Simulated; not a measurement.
# The hydrogen interstitial H_i (bond centre, by Br) in Na3BrO (Pm-3m) at charge 0

Aim: the structure, spin and electronic states of H_i (bond centre, by Br) in Na3BrO (Pm-3m) with charge 0. The model is a cell of 60 host atoms with 1 H put in.

Program: an electronic-structure code. Level of theory: plane-wave PAW DFT, PBEsol; relaxation and single points of a defect supercell. Results are calculated unless marked as measured.

## (1) Set-up

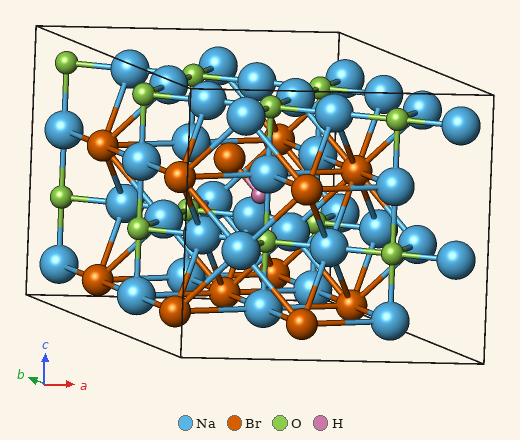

The starting structure, seen slightly off an axis (sodium blue, bromine orange, oxygen green, hydrogen pink).

The cell holds 61 atoms: 36 Na, 12 Br, 12 O and 1 H. Cell: a = 10.156 Å, b = 12.847 Å, c = 9.084 Å, α = 90.0°, β = 90.0°, γ = 108.4°. It derives from Na3BrO (space group Pm-3m). Nearest the centre at fractional (0.750, 0.625, 0.375): H61 at 0.00 Å, Br57 at 1.60 Å, Na36 at 1.61 Å, Na32 at 2.78 Å, Na24 at 2.78 Å, Na52 at 2.78 Å, Na33 at 2.78 Å, O15 at 2.78 Å.

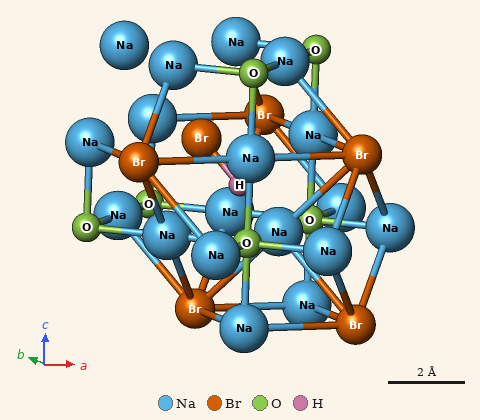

The atoms within 5 Å of the centre. Bonds to atoms that aren't drawn are left out.

As a file:

```xyz
61
Lattice="9.0841 4.5420 0.0000 -9.0841 9.0841 0.0000 0.0000 0.0000 9.0841" Properties=species:S:1:pos:R:3 pbc="T T T"
Na    0.0000    2.2710    2.2710
Na    4.5420    2.2710    2.2710
Na    4.5420    6.8130    2.2710
Na   -2.2710    4.5420    2.2710
Na    2.2710    4.5420    2.2710
Na    6.8130    4.5420    2.2710
Na   -2.2710    2.2710    0.0000
Na    2.2710    2.2710    0.0000
Na    2.2710    6.8130    0.0000
Br    0.0000    0.0000    0.0000
Br    0.0000    4.5420    0.0000
Br    4.5420    4.5420    0.0000
O    -2.2710    2.2710    2.2710
O     2.2710    2.2710    2.2710
O     2.2710    6.8130    2.2710
Na    0.0000    2.2710    6.8130
Na    4.5420    2.2710    6.8130
Na    4.5420    6.8130    6.8130
Na   -2.2710    4.5420    6.8130
Na    2.2710    4.5420    6.8130
Na    6.8130    4.5420    6.8130
Na   -2.2710    2.2710    4.5420
Na    2.2710    2.2710    4.5420
Na    2.2710    6.8130    4.5420
Br    0.0000    0.0000    4.5420
Br    0.0000    4.5420    4.5420
Br    4.5420    4.5420    4.5420
O    -2.2710    2.2710    6.8130
O     2.2710    2.2710    6.8130
O     2.2710    6.8130    6.8130
Na   -4.5420    6.8130    2.2710
Na    0.0000    6.8130    2.2710
Na    0.0000   11.3551    2.2710
Na   -6.8130    9.0841    2.2710
Na   -2.2710    9.0841    2.2710
Na    2.2710    9.0841    2.2710
Na   -6.8130    6.8130    0.0000
Na   -2.2710    6.8130    0.0000
Na   -2.2710   11.3551    0.0000
Br   -4.5420    4.5420    0.0000
Br   -4.5420    9.0841    0.0000
Br    0.0000    9.0841    0.0000
O    -6.8130    6.8130    2.2710
O    -2.2710    6.8130    2.2710
O    -2.2710   11.3551    2.2710
Na   -4.5420    6.8130    6.8130
Na    0.0000    6.8130    6.8130
Na    0.0000   11.3551    6.8130
Na   -6.8130    9.0841    6.8130
Na   -2.2710    9.0841    6.8130
Na    2.2710    9.0841    6.8130
Na   -6.8130    6.8130    4.5420
Na   -2.2710    6.8130    4.5420
Na   -2.2710   11.3551    4.5420
Br   -4.5420    4.5420    4.5420
Br   -4.5420    9.0841    4.5420
Br    0.0000    9.0841    4.5420
O    -6.8130    6.8130    6.8130
O    -2.2710    6.8130    6.8130
O    -2.2710   11.3551    6.8130
H     1.1336    9.0841    3.4084
```

The host's dielectric constants go in as inputs: 3.26 for the electrons alone, 9.40 with the ions, from a response run on this crystal (DFPT, PBEsol) at that run's own cell.

The cell's shortest repeat is 9.1 Å.

The run is spin-polarised, with the moment locked to 1 μB.

## (2) Geometry, PBEsol

Each atom starts 0.05 Å or so off its site in a random direction. Forces are taken at one point at (¼, ¼, ¼). The electron count is odd, so at least one spin is unpaired; this run locks the moment at 1 μB.

The input, q0_M1.relax/input.yaml:

```yaml
crystal:
  lattice:
    - [9.08406599, 4.54203299, 0.0]
    - [-4.54203299, 4.54203299, 0.0]
    - [0.0, 0.0, 4.54203299]
  atoms:
    - { symbol: Na, position: [0.16666667, 0.33333333, 0.5] }
    - { symbol: Na, position: [0.5, 0.0, 0.5] }
    - { symbol: Na, position: [0.83333333, 0.66666667, 0.5] }
    - { symbol: Na, position: [0.16666667, 0.83333333, 0.5] }
    - { symbol: Na, position: [0.5, 0.5, 0.5] }
    - { symbol: Na, position: [0.83333333, 0.16666667, 0.5] }
    - { symbol: Na, position: [0.0, 0.5, 0.0] }
    - { symbol: Na, position: [0.33333333, 0.16666667, 0.0] }
    - { symbol: Na, position: [0.66666667, 0.83333333, 0.0] }
    - { symbol: Br, position: [0.0, 0.0, 0.0] }
    - { symbol: Br, position: [0.33333333, 0.66666667, 0.0] }
    - { symbol: Br, position: [0.66666667, 0.33333333, 0.0] }
    - { symbol: O, position: [0.0, 0.5, 0.5] }
    - { symbol: O, position: [0.33333333, 0.16666667, 0.5] }
    - { symbol: O, position: [0.66666667, 0.83333333, 0.5] }
  supercell: [1, 2, 2]
  defects:
    - { interstitial: { symbol: H, position: [0.749859, 0.62507, 0.375211] } }
basis:
  ecutwfc: 420
  xc_grid: 2
hamiltonian:
  xc: pbesol
kpoints:
  mp_grid: { grid: [1, 1, 1], shift: [0.25, 0.25, 0.25] }
magnetization:
  spin_polarized: true
  initial_magnetization: 1
  spin_locking: { lock_magnetization: hard }
scf:
  occupations: { method: fixed }
  max_iter: 80
output:
  forces: true
  charged_corrections: { epsilon: 3.26, static_epsilon: 9.4 }
relax:
  f_tol: 0.02
  max_steps: 80
  random_displacement: { amplitude: 0.05, seed: 884 }
checkpoint:
  write: "../q0_M1.relax.run"
  compress: false
  write_wavefunctions: true
  write_every: 100000
```

On the command line:

```bash
$ dft run input.yaml --threads 4 --pin off --max-ram 7536MiB --backend cpu --events-out ev --progress --plain --runs-dir out
```

Numbers of over 12 decimals in the logs are rounded to 6 here.

Output:

```text
[... repeated set-up lines and file paths are left out, and long positions are rounded to six places ...]
Engine: dft, aarch64-unknown-linux-gnu
Pseudopotentials: kind: paw
Pseudopotential: Na, paw, valence charge 9, recommended cutoff 420 eV (normal), Na.paw
Pseudopotential: Br, paw, valence charge 7, recommended cutoff 420 eV (normal), Br.paw
Pseudopotential: O, paw, valence charge 6, recommended cutoff 420 eV (normal), O.paw
Pseudopotential: H, paw, valence charge 1, recommended cutoff 420 eV (normal), H.paw
Functional definition: PBEsol
  exchange = pbesol_x
  correlation = pbesol_c
Crystal: 61 atoms, lattice volume = 1124.429 Å³
Basis set: ecut = 420 eV, 22007 PW (Γ), exchange–correlation on 144×180×128 points (8 copies of the dense FFT grid, shifted against one another)
Bands: 302, of which v1, the nominal top of the filled ones, is band 241 counted from 1 (240 counted from 0)
Symmetry: 1 space group operations
k-points: 1
Non-local potential: Na, projectors of the file, l = 0: 3, l = 1: 2, l = 2: 1
Non-local potential: Br, projectors of the file, l = 0: 2, l = 1: 2, l = 2: 2
Non-local potential: O, projectors of the file, l = 0: 2, l = 1: 2, l = 2: 1
Non-local potential: H, projectors of the file, l = 0: 2, l = 1: 1
PAW form: soft (Blöchl's): semilocal exchange-correlation on the pseudo side does not see the compensation charge
PAW frozen core: Na, regenerated for the run's functional, and the local potential with it (the file was generated under x = pbe(κ = 0.804, μ = 0.219515), c = pbe(β = 0.066725))
PAW frozen core: Br, regenerated for the run's functional, and the local potential with it (the file was generated under x = pbe(κ = 0.804, μ = 0.219515), c = pbe(β = 0.066725))
PAW frozen core: O, regenerated for the run's functional, and the local potential with it (the file was generated under x = pbe(κ = 0.804, μ = 0.219515), c = pbe(β = 0.066725))
PAW one-centre angular grid: Na, 110 points (default); XC on 64 Gauss nodes
PAW one-centre angular grid: Br, 110 points (default); XC on 64 Gauss nodes
PAW one-centre angular grid: O, 110 points (default); XC on 64 Gauss nodes
PAW one-centre angular grid: H, 110 points (default); XC on 64 Gauss nodes
Initial density: superposition of atomic densities (chi_scale 0.1, normalization cell, long waves kept (reshape's long-wave potential 0.03 eV rms))
Starting moments: Σ|m| = 1 μB on 61 of 61 sites
Initial wavefunctions: pseudopotential atomic-orbital guess
Functional: x = pbesol(κ = 0.804, μ = 0.123457), c = pbesol(β = 0.046)
SCF iter   1: F=—  HF=-92792.946630 eV  |F-HF|=—  |Δ(HF+E_count)|=         —  Δρ=3.73e-2 (↑3.52e-2 ↓3.73e-2)  dr2=6.85e1  dr2_m=4.45e-2  M=1.000 μB ∫|m|=1.003 μB  β_m=0.30  ethr=3.10e-3  ⟨swp⟩=5.0  Hψ=1974  notcnv=0  defer=116
preconditioner: auto → Resta (q_TF=auto, 2.368 Å⁻¹)  ε∞=4.1  [insulator: Δε(μ)=0.575 eV  Ē_g=7.534 eV  n_scr=252 (ndim 8)  ℏωp=13.3 eV  f_vac=0.000  ε∞_Penn≈4.1]
spin=Collinear: Resta preconditioning applied to the charge; magnetization (m = ρ↑ − ρ↓) channel mixes plain (no charge-response kernel on spin).
SCF iter   2: F=—  HF=-92776.349606 eV  |F-HF|=—  |Δ(HF+E_count)|=    1.66e1  Δρ=2.24e-2 (↑2.10e-2 ↓2.24e-2)  dr2=3.04e1  dr2_m=4.77e-2  M=1.000 μB ∫|m|=1.011 μB  β_m=0.54  ethr=3.10e-3  ⟨swp⟩=3.0  Hψ=1132  notcnv=0  defer=116
SCF iter   3: F=—  HF=-92764.320583 eV  |F-HF|=—  |Δ(HF+E_count)|=    1.20e1  Δρ=7.09e-3 (↑7.09e-3 ↓7.09e-3)  dr2=2.89e0  dr2_m=1.14e-2  M=1.000 μB ∫|m|=1.033 μB  β_m=0.65  ethr=3.10e-3  ⟨swp⟩=3.0  Hψ=912  notcnv=0  defer=119
SCF iter   4: F=—  HF=-92763.499340 eV  |F-HF|=—  |Δ(HF+E_count)|=   8.21e-1  Δρ=4.79e-3 (↑4.73e-3 ↓4.79e-3)  dr2=1.43e0  dr2_m=1.65e-3  M=1.000 μB ∫|m|=1.043 μB  β_m=0.62  ethr=6.00e-4  ⟨swp⟩=2.0  Hψ=839  notcnv=0  defer=119
SCF iter   5: F=—  HF=-92763.219029 eV  |F-HF|=—  |Δ(HF+E_count)|=   2.80e-1  Δρ=1.22e-3 (↑1.16e-3 ↓1.22e-3)  dr2=6.59e-2  dr2_m=1.36e-4  M=1.000 μB ∫|m|=1.049 μB  β_m=0.78  ethr=2.97e-4  ⟨swp⟩=2.0  Hψ=655  notcnv=0  defer=119
SCF iter   6: F=—  HF=-92763.239871 eV  |F-HF|=—  |Δ(HF+E_count)|=   2.08e-2  Δρ=5.57e-4 (↑5.56e-4 ↓5.57e-4)  dr2=1.24e-2  dr2_m=7.37e-5  M=1.000 μB ∫|m|=1.047 μB  β_m=0.74  ethr=1.37e-5  ⟨swp⟩=2.5  Hψ=843  notcnv=0  defer=119
SCF iter   7: F=—  HF=-92763.241571 eV  |F-HF|=—  |Δ(HF+E_count)|=   1.70e-3  Δρ=3.57e-4 (↑3.57e-4 ↓3.51e-4)  dr2=5.30e-3  dr2_m=1.84e-5  M=1.000 μB ∫|m|=1.047 μB  β_m=0.62  ethr=2.58e-6  ⟨swp⟩=2.0  Hψ=663  notcnv=0  defer=119
SCF iter   8: F=—  HF=-92763.241882 eV  |F-HF|=—  |Δ(HF+E_count)|=   3.11e-4  Δρ=6.80e-5 (↑6.80e-5 ↓6.35e-5)  dr2=1.94e-4  dr2_m=3.92e-6  M=1.000 μB ∫|m|=1.047 μB  β_m=0.73  ethr=1.10e-6  ⟨swp⟩=2.0  Hψ=663  notcnv=0  defer=119
SCF iter   9: F=—  HF=-92763.242130 eV  |F-HF|=—  |Δ(HF+E_count)|=   2.48e-4  Δρ=2.39e-5 (↑2.38e-5 ↓2.39e-5)  dr2=2.64e-5  dr2_m=2.37e-7  M=1.000 μB ∫|m|=1.047 μB  β_m=0.85  ethr=4.04e-8  ⟨swp⟩=2.0  Hψ=683  notcnv=0  defer=119
SCF iter  10: F=—  HF=-92763.242163 eV  |F-HF|=—  |Δ(HF+E_count)|=   3.35e-5  Δρ=2.77e-5 (↑2.70e-5 ↓2.77e-5)  dr2=3.10e-5  dr2_m=7.33e-9  M=1.000 μB ∫|m|=1.047 μB  β_m=0.63  ethr=2.08e-9  ⟨swp⟩=4.0  Hψ=1649  notcnv=0
SCF iter  11: F=-92763.242159 eV  HF=-92763.242159 eV  |F-HF|=4.53e-7  |Δ(HF+E_count)|=   4.77e-6  Δρ=3.16e-6 (↑3.16e-6 ↓2.93e-6)  dr2=3.47e-7  dr2_m=6.36e-9  M=1.000 μB ∫|m|=1.047 μB  ethr=2.08e-9  ⟨swp⟩=2.0  Hψ=1466  notcnv=0
SCF 1 converged in 11 iterations: F = -92763.242159 eV  dr2 = 3.47e-7
  greatest PAW one-centre occupation: 1.000 electrons in one spin orbital (limit 2), on the Na atom at site 35 (counted from 0), in its partial waves of l = 1
relax step   1: F+E_penalty+E_count = -92763.24215916 eV  Δ(F+E_penalty+E_count) = +0.000e0 eV  max|allowed force component| = 2.502e0 eV/Å  Δτ_max = 0.0000 Å  (11 SCF iters, dr2 threshold 1.00e-5 eV, accepted)
[... the SCF cycles and remarks between the steps are left out from here to the last step ...]
relax step   2: F+E_penalty+E_count = -92764.16995886 eV  Δ(F+E_penalty+E_count) = -9.278e-1 eV  max|allowed force component| = 1.461e0 eV/Å  Δτ_max = 0.1974 Å  (7 SCF iters, dr2 threshold 1.00e-4 eV, accepted)
relax step   3: F+E_penalty+E_count = -92764.61317749 eV  Δ(F+E_penalty+E_count) = -4.432e-1 eV  max|allowed force component| = 6.013e-1 eV/Å  Δτ_max = 0.1948 Å  (6 SCF iters, dr2 threshold 1.00e-4 eV, accepted)
relax step   4: F+E_penalty+E_count = -92764.79210441 eV  Δ(F+E_penalty+E_count) = -1.789e-1 eV  max|allowed force component| = 9.637e-2 eV/Å  Δτ_max = 0.1946 Å  (8 SCF iters, dr2 threshold 6.13e-5 eV, accepted)
[...]
relax step   9: F+E_penalty+E_count = -92764.96008734 eV  Δ(F+E_penalty+E_count) = -2.698e-2 eV  max|allowed force component| = 5.541e-2 eV/Å  Δτ_max = 0.1981 Å  (9 SCF iters, dr2 threshold 1.85e-6 eV, accepted)
relax step  10: F+E_penalty+E_count = -92764.97783019 eV  Δ(F+E_penalty+E_count) = -1.774e-2 eV  max|allowed force component| = 5.009e-2 eV/Å  Δτ_max = 0.1954 Å  (9 SCF iters, dr2 threshold 1.83e-6 eV, accepted)
relax step  11: F+E_penalty+E_count = -92764.98874058 eV  Δ(F+E_penalty+E_count) = -1.091e-2 eV  max|allowed force component| = 1.154e-2 eV/Å  Δτ_max = 0.1280 Å  (8 SCF iters, dr2 threshold 2.05e-6 eV, accepted)
relax step  12: F+E_penalty+E_count = -92764.98874072 eV  Δ(F+E_penalty+E_count) = -1.340e-7 eV  max|allowed force component| = 1.151e-2 eV/Å  Δτ_max = 0.0000 Å  (4 SCF iters, accepted)
SCF iter   1: F=—  HF=-92764.981206 eV  |F-HF|=—  |Δ(HF+E_count)|=         —  Δρ=1.05e-3 (↑1.05e-3 ↓8.61e-4)  dr2=1.24e-2  dr2_m=5.29e-3  M=1.000 μB ∫|m|=1.094 μB  β_m=0.30  ethr=3.24e-5  ⟨swp⟩=5.0  Hψ=1053  notcnv=0  defer=119
SCF iter   2: F=—  HF=-92764.984444 eV  |F-HF|=—  |Δ(HF+E_count)|=   3.24e-3  Δρ=7.79e-4 (↑7.79e-4 ↓5.86e-4)  dr2=5.61e-3  dr2_m=2.82e-3  M=1.000 μB ∫|m|=1.094 μB  β_m=0.60  ethr=2.58e-6  ⟨swp⟩=2.5  Hψ=790  notcnv=0  defer=119
SCF iter   3: F=—  HF=-92764.989566 eV  |F-HF|=—  |Δ(HF+E_count)|=   5.12e-3  Δρ=4.10e-4 (↑3.31e-4 ↓4.10e-4)  dr2=5.69e-3  dr2_m=1.57e-4  M=1.000 μB ∫|m|=1.093 μB  β_m=0.48  ethr=1.17e-6  ⟨swp⟩=2.5  Hψ=979  notcnv=0  defer=119
SCF iter   4: F=—  HF=-92764.988806 eV  |F-HF|=—  |Δ(HF+E_count)|=   7.60e-4  Δρ=5.29e-5 (↑5.29e-5 ↓3.60e-5)  dr2=5.07e-5  dr2_m=8.79e-6  M=1.000 μB ∫|m|=1.093 μB  β_m=0.56  ethr=1.17e-6  ⟨swp⟩=2.0  Hψ=660  notcnv=0  defer=119
SCF iter   5: F=—  HF=-92764.989590 eV  |F-HF|=—  |Δ(HF+E_count)|=   7.85e-4  Δρ=2.14e-5 (↑2.14e-5 ↓1.68e-5)  dr2=1.04e-5  dr2_m=1.10e-6  M=1.000 μB ∫|m|=1.093 μB  β_m=0.63  ethr=1.05e-8  ⟨swp⟩=2.0  Hψ=716  notcnv=0  defer=115
SCF iter   6: F=—  HF=-92764.989594 eV  |F-HF|=—  |Δ(HF+E_count)|=   3.63e-6  Δρ=1.49e-5 (↑1.36e-5 ↓1.49e-5)  dr2=8.50e-6  dr2_m=1.38e-7  M=1.000 μB ∫|m|=1.093 μB  β_m=0.53  ethr=2.16e-9  ⟨swp⟩=2.0  Hψ=670  notcnv=0  defer=115
SCF iter   7: F=—  HF=-92764.989593 eV  |F-HF|=—  |Δ(HF+E_count)|=   1.08e-6  Δρ=2.43e-6 (↑2.43e-6 ↓2.22e-6)  dr2=1.40e-7  dr2_m=2.15e-8  M=1.000 μB ∫|m|=1.093 μB  β_m=0.63  ethr=1.77e-9  ⟨swp⟩=2.0  Hψ=658  notcnv=0  defer=115
iter 8 did not close the SCF: its close was put off for a magnetic moment that had not settled (scf_convergence_deferred on its scf_iter line)
SCF iter   8: F=-92764.989593 eV  HF=-92764.989593 eV  |F-HF|=5.79e-8  |Δ(HF+E_count)|=   1.00e-7  Δρ=1.58e-6 (↑1.42e-6 ↓1.58e-6)  dr2=8.55e-8  dr2_m=3.51e-9  M=1.000 μB ∫|m|=1.093 μB  β_m=0.56  ethr=2.08e-11  ⟨swp⟩=4.0  Hψ=1548  notcnv=0
iter 9 did not close the SCF: its close was put off for a magnetic moment that had not settled (scf_convergence_deferred on its scf_iter line)
SCF iter   9: F=-92764.989593 eV  HF=-92764.989593 eV  |F-HF|=5.38e-10  |Δ(HF+E_count)|=   4.32e-9  Δρ=5.98e-7 (↑5.98e-7 ↓5.72e-7)  dr2=8.99e-9  dr2_m=1.33e-9  M=1.000 μB ∫|m|=1.093 μB  β_m=0.61  ethr=1.78e-11  ⟨swp⟩=1.0  Hψ=1270  notcnv=0
SCF iter  10: F=-92764.989593 eV  HF=-92764.989593 eV  |F-HF|=2.91e-10  |Δ(HF+E_count)|=   4.02e-9  Δρ=1.77e-7 (↑1.73e-7 ↓1.77e-7)  dr2=6.04e-10  dr2_m=1.78e-10  M=1.000 μB ∫|m|=1.093 μB  ethr=1.87e-12  ⟨swp⟩=1.0  Hψ=1318  notcnv=0
SCF 13 converged in 10 iterations: F = -92764.989593 eV  dr2 = 6.04e-10
relax step  13: F+E_penalty+E_count = -92764.98959296 eV  Δ(F+E_penalty+E_count) = -8.522e-4 eV  max|allowed force component| = 1.104e-2 eV/Å  Δτ_max = 0.0779 Å  (10 SCF iters, accepted)
NSCF: frozen V_eff on 1 k-points
the band table was solved once a step of the walk had ended and its energy, with any forces and stress, was formed, with the checks that follow a solve (2480 applications of the Hamiltonian). They found nothing against the state; [...]
SCF converged after 10 iterations
Stability checked in part: among states of this total moment the steps that led to this state did not find it unstable. No probe was made; neither looks for a lower state of another moment (fixed_total_moment; see scf.lower_state_search)
Magnetization: 1.0000 μB (241.0000 up, 240.0000 down)
Absolute magnetization: 1.0904 μB (∫|ρ↑−ρ↓|, with the PAW one-centre terms)
Spin contamination: 0.0034 ħ² per cell (⟨S²⟩ above its minimum at these occupations)
Per-site moments (μB) at R_I (Å): [(-1.9432634384293136e-5, 0.933414), (-2.8958870202044805e-6, 0.933294), (-0.000140572, 0.937621), [... 58 left out ...]
Free energy (F): -92764.989593 eV
Harris-Foulkes:  -92764.989593 eV  (|F-HF|=2.91e-10)
Internal energy: -92764.989593 eV  (E = F + TS)
E sigma→0 (E₀):  -92764.989593 eV
Fermi energy:    3.478996 (↑ 3.462355, ↓ 3.478996) eV
--- Per-component energies (eV) ---
  E_band       = -7582.308612
  E_kinetic    = 8076.922809
  E_local      = -53803.057656  (includes V_loc(G=0)·N_el)
  E_nonlocal   = 5607.364013
  E_hartree    = 19347.139425
  E_xc         = -5429.209793
  E_vxc        = -4200.807801  (∫ρ·V_xc dr)
  E_paw        = -37377.616619  (= ΣΔE_a)
  E_vpaw       = -1957.035706  (= ΣTr[D̂ρ^β])
  E_aug_tail   = 0.027486  (compensation charges beyond the density's cutoff)
  E_ewald      = -29190.058933
  E_core_change = 3.499675  (= ΣΔE_core)
  E_smearing   = -0.000000  (= −TS)
  E_closure    = 0.000000  (closes the sum)
  Σ components = -92764.989593   (vs F -92764.989593, Δ=0.00e0)
--- Forces (eV/Å), atoms counted from 1 ---
  atom   1  Na    -0.00003043    -0.00061205     0.00129436
  atom   2  Na    -0.00012309    -0.00036850     0.00071582
  [... 12 atoms left out ...]
  atom  15  O      0.00153244    -0.00334551    -0.00148432
  [... 8 atoms left out ...]
  atom  24  Na    -0.00210661     0.00551292    -0.00271335
  [... 7 atoms left out ...]
  atom  32  Na     0.00398008     0.00466586    -0.00074352
  atom  33  Na     0.00360182    -0.00458527     0.00084578
  [... 2 atoms left out ...]
  atom  36  Na    -0.00144690    -0.00021168     0.00306760
  [... 6 atoms left out ...]
  atom  43  O     -0.00006884     0.00232210    -0.00131656
  [... 7 atoms left out ...]
  atom  51  Na    -0.00657658     0.00090749     0.01104050
  atom  52  Na    -0.00206872    -0.00367942    -0.00173227
  [... 4 atoms left out ...]
  atom  57  Br    -0.01020797     0.00100110    -0.00783793
  [... 3 atoms left out ...]
  atom  61  H      0.00229148     0.00060059    -0.01001431
  max |Σ_I F_I| component: 3.01e-4 eV/Å
--- Band table (eV) ---
  k-point 0 ↑: bands = ["-46.4130", "-46.4117", "-46.4059", "-46.4050", [... 294 left out ...] "11.2604", "11.2746", "11.2852", "11.3195"]
  k-point 0 ↓: bands = ["-46.4124", "-46.4112", "-46.4060", "-46.4051", [... 294 left out ...] "11.2749", "11.2766", "11.2901", "11.3244"]
--- Relaxed structure (13 steps of the walk, 13 accepted, 0 SCFs on fresh bases) ---
  F+E_penalty+E_count = -92764.98959296 eV   max|allowed force component| = 1.104e-2 eV/Å
  atoms:
    - { symbol: Na, position: [0.165109, 0.166597, 0.247220] }
    - { symbol: Na, position: [0.498770, 0.002086, 0.246427] }
    [... 12 atoms left out ...]
    - { symbol: O, position: [0.665643, 0.417611, 0.247788] }
    [... 8 atoms left out ...]
    - { symbol: Na, position: [0.663868, 0.415072, 0.497927] }
    [... 7 atoms left out ...]
    - { symbol: Na, position: [0.499823, 0.502697, 0.248772] }
    - { symbol: Na, position: [0.830083, 0.834165, 0.249681] }
    [... 2 atoms left out ...]
    - { symbol: Na, position: [0.831971, 0.584323, 0.245364] }
    [... 6 atoms left out ...]
    - { symbol: O, position: [-0.001872, 0.751065, 0.247731] }
    [... 7 atoms left out ...]
    - { symbol: Na, position: [0.832463, 0.584005, 0.750295] }
    - { symbol: Na, position: [0.000830, 0.752816, 0.497832] }
    [... 4 atoms left out ...]
    - { symbol: Br, position: [0.647325, 0.677490, 0.498428] }
    [... 3 atoms left out ...]
    - { symbol: H, position: [0.830246, 0.584857, 0.498752] }
```

It took 6.5 min on 4 threads of Arm Neoverse V2, shared host; peak memory 3.5 GiB.

(Part 1 of 2 ends here.)

[Logs are printed without paths, hosts, clocks, repeated set-up lines and the standing remarks that a program may print on its own settings, such as how far it seeks lower states.]

[Hosts, paths, dates, database ids (printed as entryN), source tags and the programs' standing remarks are cut or masked in the printed files.]

[A defect's name tells the site on which it was built; relaxed atoms can leave that site.]

[For some hosts the program warned that the k-mesh of the response run may be too coarse for force constants and the static dielectric constant; such warnings are not shown here.]
